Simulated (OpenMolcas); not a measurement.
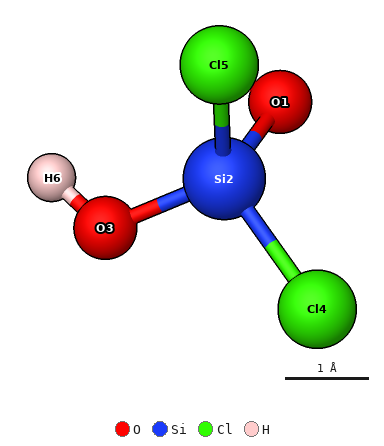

Fig. 1: The input geometry (ball-and-stick view, seen at a tilt; atoms are numbered from 1 in the order of the input). Bond lengths as drawn: Cl–Si 2.01 to 2.03 Å, H–O 0.96 Å and O–Si 1.62 to 1.65 Å.

Single-point calculation of SiHCl₂O₂ (part 1 of 3)

- system: SiHCl₂O₂, multiplicity 2, SMILES [O][Si](O)(Cl)Cl
- method: M06-L/cc-pVDZ, UKS (OpenMolcas 26.06)

The geometry comes from this level: PBE0-D4/def2-TZVP.

### Input
```
* Cl2HO2Si Kohn-Sham DFT

&gateway
 baslib = $CurrDir
 coord = struct.xyz
 basis = cc-pVDZ
 group = NoSym

&seward
 gridinput
 Grid=UltraFine
 End of Grid

&scf
 uhf
 spin = 2
 ksdft = M06L
 thresholds = 1e-10 1e-07 1e-07 1e-05
 prorbitals = 1 2
```

### File struct.xyz
```
6

O     -1.226100     0.180900     1.211600
Si    -0.270900     0.041200    -0.123700
O      1.051900    -0.855800     0.114900
Cl    -1.218400    -0.789200    -1.696000
Cl     0.111400     2.012000    -0.434200
H      1.594100    -0.653200     0.881200
```

Launched with:
```bash
export MOLCAS_MEM=1860
pymolcas mol.input > mol.log
```

### Output
```
--- Start Module: gateway ---

                                              &GATEWAY

                       available to each process: 1.9 GB of memory, 1 thread

 Basis Set     1 Label: O.CC-PVDZ
 Basis set is read from library:.
 basistype.tbl is not found

 Basis Set     2 Label: SI.CC-PVDZ
 Basis set is read from library:.
 basistype.tbl is not found

 Basis Set     3 Label: O.CC-PVDZ
 Basis set is read from library:.
 basistype.tbl is not found

 Basis Set     4 Label: CL.CC-PVDZ
 Basis set is read from library:.
 basistype.tbl is not found

 Basis Set     5 Label: H.CC-PVDZ
 Basis set is read from library:.
 basistype.tbl is not found

++    Symmetry information:
      ---------------------

                    Character Table for C1

                             E
                    a        1  x, y, xy, Rz, z, xz, Ry, yz, Rx, I
--

++    Basis set information:
      ----------------------

      Basis set label: O.CC-PVDZ.........

      Electronic valence basis set:
      ------------------
      Associated Effective Charge   8.000000 au
      Associated Actual Charge      8.000000 au
      Nuclear Model: Point charge

      Shell  nPrim  nBasis  Cartesian Spherical Contaminant
         s       9       3        X
         p       4       2        X
         d       1       1                 X

      Basis set label: SI.CC-PVDZ.........

      Electronic valence basis set:
      ------------------
      Associated Effective Charge  14.000000 au
      Associated Actual Charge     14.000000 au
      Nuclear Model: Point charge

      Shell  nPrim  nBasis  Cartesian Spherical Contaminant
         s      12       4        X
         p       8       3        X
         d       1       1                 X

      Basis set label: O.CC-PVDZ.........

      Electronic valence basis set:
      ------------------
      Associated Effective Charge   8.000000 au
      Associated Actual Charge      8.000000 au
      Nuclear Model: Point charge

      Shell  nPrim  nBasis  Cartesian Spherical Contaminant
         s       9       3        X
         p       4       2        X
         d       1       1                 X

      Basis set label: CL.CC-PVDZ.........

      Electronic valence basis set:
      ------------------
      Associated Effective Charge  17.000000 au
      Associated Actual Charge     17.000000 au
      Nuclear Model: Point charge

      Shell  nPrim  nBasis  Cartesian Spherical Contaminant
         s      12       4        X
         p       8       3        X
         d       1       1                 X

      Basis set label: H.CC-PVDZ.........

      Electronic valence basis set:
      ------------------
      Associated Effective Charge   1.000000 au
      Associated Actual Charge      1.000000 au
      Nuclear Model: Point charge

      Shell  nPrim  nBasis  Cartesian Spherical Contaminant
         s       4       2        X
         p       1       1        X
--

++    Molecular structure info:
      -------------------------

                    ************************************************
                    **** Cartesian Coordinates / bohr, angstrom ****
                    ************************************************

     Center  Label                x              y              z                     x              y              z
        1      O1              -2.316993       0.341851       2.289592             -1.226100       0.180900       1.211600
        2      SI2             -0.511927       0.077857      -0.233759             -0.270900       0.041200      -0.123700
        3      O3               1.987803      -1.617228       0.217130              1.051900      -0.855800       0.114900
        4      CL4             -2.302442      -1.491372      -3.204976             -1.218400      -0.789200      -1.696000
        5      CL5              0.210515       3.802129      -0.820519              0.111400       2.012000      -0.434200
        6      H6               3.012412      -1.234369       1.665227              1.594100      -0.653200       0.881200

                    ***************************************
                    *    InterNuclear Distances / bohr    *
                    ***************************************

               1 O1            2 SI2           3 O3            4 CL4           5 CL5           6 H6
    1 O1       0.000000
    2 SI2      3.113721        0.000000
    3 O3       5.163755        3.053729        0.000000
    4 CL4      5.792339        3.807434        5.489339        0.000000
    5 CL5      5.294772        3.838804        5.796973        6.326274        0.000000
    6 H6       5.592573        4.212962        1.814770        7.213363        6.276613        0.000000

                    *******************************************
                    *    InterNuclear Distances / angstrom    *
                    *******************************************

               1 O1            2 SI2           3 O3            4 CL4           5 CL5           6 H6
    1 O1       0.000000
    2 SI2      1.647710        0.000000
    3 O3       2.732541        1.615964        0.000000
    4 CL4      3.065174        2.014807        2.904833        0.000000
    5 CL5      2.801873        2.031407        3.067626        3.347720        0.000000
    6 H6       2.959462        2.229404        0.960335        3.817147        3.321441        0.000000
--

            Nuclear Potential Energy            366.85849390 au

--- Stop Module: gateway /rc=_RC_ALL_IS_WELL_ ---

--- Start Module: seward ---

                                              &SEWARD

                       available to each process: 1.9 GB of memory, 1 thread

               SEWARD will generate:
                  Multipole Moment integrals up to order  2
                  Kinetic Energy integrals
                  Nuclear Attraction integrals (point charge)
                  One-Electron Hamiltonian integrals
                  Velocity integrals
                  Orbital angular momentum around ( -0.6852   0.4686  -0.8061 )
                  Velocity quadrupole around ( -0.6852   0.4686  -0.8061 )
                  Two-Electron Repulsion integrals

                   Integrals are discarded if absolute value <: 1.00E-14
                   Integral cutoff threshold is set to       <: 1.00E-16

            Nuclear Potential Energy            366.85849390 au

      Basis set specifications :
      Symmetry species         a
      Basis functions           87

--- Stop Module: seward /rc=_RC_ALL_IS_WELL_ ---
--- Module seward spent 2 seconds ---

--- Start Module: scf ---

                                                &SCF

                       available to each process: 1.9 GB of memory, 1 thread

++    Input section:
      --------------

      Header of the integral files:

      Cartesian coordinates in angstrom:
      -----------------------------------------------------
      No.  Label        X            Y            Z
      -----------------------------------------------------
       1   O1        -1.22610000   0.18090000   1.21160000
       2   SI2       -0.27090000   0.04120000  -0.12370000
       3   O3         1.05190000  -0.85580000   0.11490000
       4   CL4       -1.21840000  -0.78920000  -1.69600000
       5   CL5        0.11140000   2.01200000  -0.43420000
       6   H6         1.59410000  -0.65320000   0.88120000
      -----------------------------------------------------
      Nuclear repulsion energy =  366.85849390
--

++    Orbital specifications:
      -----------------------

      Symmetry species               1
                                     a
      Frozen orbitals                0
      Occupied orbitals alpha       33
      Occupied orbitals beta        32
      Secondary orbitals alpha      54
      Secondary orbitals beta       55
      Deleted orbitals               0
      Total number of orbitals      87
      Number of basis functions     87
--

      Molecular charge                           0.000

      Numerical integration parameters
      --------------------------------
      Radial quadrature type:                         MHL
      Size of radial grid:                            99
      Lebedev angular grid:                           41
      Angular grid pruned with the crowding factor:  1.00E+10
                                 and fading factor:  1.00E+01
      Screening threshold for integral computation:   1.00E-11
      Radial quadrature accuracy:                     1.00E-25
      Maximum batch size:                             128
      AO values are stored on disk
      The same grid will be used for all iterations.

      DFT functional specifications
      -----------------------------
      Using Libxc version: 6.2.2
      Please cite the following reference:
      S. Lehtola, C. Steigemann, M. J.T. Oliveira, and M. A.L. Marques.,  SoftwareX 7, 1–5 (2018) doi:10.1016/j.softx.2017.11.002

      * Minnesota M06-L exchange functional
      * Minnesota M06-L correlation functional
        - Y. Zhao and D. G. Truhlar.,  Theor. Chem. Acc. 120, 215 (2008) doi:10.1007/s00214-007-0310-x

++    Optimization specifications:
      ----------------------------

      SCF Algorithm: Conventional USCF
      D(i)-D(i-1) density differences are used
      Number of density matrices in core                 5
      Maximum number of NDDO SCF iterations            400
      Maximum number of HF SCF iterations              400
      Threshold for SCF energy change             1.00E-10
      Threshold for density matrix                1.00E-07
      Threshold for Fock matrix                   1.00E-07
      Threshold for linear dependence             1.00E-09
      Threshold at which DIIS is turned on        1.50E-01
      Maximum depth in the DIIS procedure                5
      Maximum depth in the BFGS Hessian update          30
      Threshold at which QNR/C2DIIS is turned on  7.50E-02
      Threshold for Norm(delta) (QNR/C2DIIS)      1.00E-05
      All orbitals punched on: UHFORB
--

      Input vectors read from INPORB
      Orbital file label: *Guess orbitals

++ Convergence information
                               UHF M06L       iterations: Energy and convergence statistics

Iter     Tot. M06L       One-elec.       Two-elec.     Energy      Max Dij or  Max Fij      DNorm      TNorm      AccCon     Time
         Energy          Energy          Energy        Change      Delta Norm                                                in Sec.

 The total and one-electron energies are shifted by a value of      1000. a.u.

   1  -360.064849928 -1698.675034985   971.751691158   0.00E+00    4.31E-01*   1.29E-01*    1.13E+01   2.55E+02   None         4.
   2  -352.184257578 -1719.853323081  1000.810571604   7.88E+00*   2.63E-01*   7.15E-02*    1.44E+01   2.57E+02   EDIIS        3.
   3  -360.398575355 -1709.433222392   982.176153138  -8.21E+00*   3.74E-01*   7.45E-02*    7.32E+00   2.56E+02   EDIIS        4.
   4  -360.899064655 -1706.272999631   978.515441078  -5.00E-01*   6.61E-01*   7.79E-02*    2.95E+00   2.56E+02   EDIIS        4.
   5  -360.940117607 -1704.637638621   976.839027116  -4.11E-02*   9.04E-02*   2.22E-02*    1.71E+00   2.55E+02   EDIIS        4.
   6  -361.027391814 -1706.147998997   978.262113285  -8.73E-02*   1.17E-01*   1.34E-02*    9.35E-01   2.56E+02   c2DIIS       4.
   7  -361.023167305 -1705.383299379   977.501638176   4.22E-03*   2.33E-02*   7.18E-03*    8.97E-01   2.55E+02   c2DIIS       4.
   8  -361.033442907 -1705.653862499   977.761925694  -1.03E-02*   4.52E-02*   1.43E-03*    1.05E-01   2.55E+02   QNRc2DIIS    4.
   9  -361.033385043 -1705.826232961   977.934354019   5.79E-05*   2.16E-02*   2.86E-03*    8.03E-02   2.56E+02   QNRc2DIIS    4.
  10  -361.033530829 -1705.769573421   977.877548693  -1.46E-04*   1.19E-02*   6.50E-04*    4.13E-02   2.56E+02   QNRc2DIIS    4.
  11  -361.033541331 -1705.736469743   977.844434514  -1.05E-05*   3.82E-02*   6.04E-04*    1.81E-02   2.56E+02   QNRc2DIIS    4.
  12  -361.033558699 -1705.703403845   977.811351248  -1.74E-05*   6.67E-02*   4.94E-04*    5.07E-02   2.56E+02   QNRc2DIIS    4.
  13  -361.033576256 -1705.707551274   977.815481119  -1.76E-05*   2.85E-02*   5.55E-04*    8.71E-02   2.56E+02   QNRc2DIIS    4.
  14  -361.033582369 -1705.725137583   977.833061316  -6.11E-06*   6.33E-03*   2.50E-04*    3.74E-02   2.56E+02   QNRc2DIIS    4.
  15  -361.033583804 -1705.727906899   977.835829196  -1.43E-06*   1.76E-03*   1.11E-04*    1.27E-02   2.56E+02   QNRc2DIIS    4.
  16  -361.033584237 -1705.733518468   977.841440332  -4.33E-07*   4.55E-04*   2.73E-05*    3.41E-03   2.56E+02   QNRc2DIIS    4.
  17  -361.033584253 -1705.733665434   977.841587283  -1.56E-08*   1.97E-04*   6.17E-06*    8.94E-04   2.56E+02   QNRc2DIIS    4.
  18  -361.033584254 -1705.733904349   977.841826196  -1.58E-09*   4.07E-05*   2.99E-06*    3.74E-04   2.56E+02   QNRc2DIIS    4.
  19  -361.033584255 -1705.733882734   977.841804580  -3.99E-10*   1.94E-05*   8.27E-07*    9.18E-05   2.56E+02   QNRc2DIIS    4.
  20  -361.033584255 -1705.733845610   977.841767457  -2.02E-11    1.11E-05*   5.34E-07*    5.20E-05   2.56E+02   QNRc2DIIS    4.
  21  -361.033584255 -1705.733840595   977.841762442  -5.91E-12    3.36E-06    3.25E-07*    3.02E-05   2.56E+02   QNRc2DIIS    4.
  22  -361.033584255 -1705.733848546   977.841770393  -7.96E-12    7.20E-07    4.52E-08     9.67E-06   2.56E+02   QNRc2DIIS    4.

       Convergence after  22 Iterations
--

 *****************************************************************************************************************************
 *                                             SCF/KS-DFT Program, Final results                                             *
 *                                                       Final Results                                                       *
 *****************************************************************************************************************************

::    Total KS-DFT energy                           -1361.0335842549
      One-electron energy                           -2705.7338485463
      Two-electron energy                             977.8417703927
      Nuclear repulsion energy                        366.8584938987
      Kinetic energy (interpolated)                  1358.2286181482
      Virial theorem                                    1.0020651649
      Total spin, S(S+1)                                0.7544917430
      Total spin, S                                     0.5022433552
      Max non-diagonal density matrix element           0.0000002900
      Max non-diagonal Fock matrix element              0.0000000092

      All orbitals with orbital energies smaller than  E(LUMO)+0.5 are printed

++    Molecular orbitals:
      -------------------

      Title: UKS-DFT orbitals (alpha)

      Molecular orbitals for symmetry species 1: a
```

Cost: the OpenMolcas run behind this (6 atoms in its input) took 88 s of wall time on one thread of Arm Neoverse V1. The host was shared, so the time is rough.
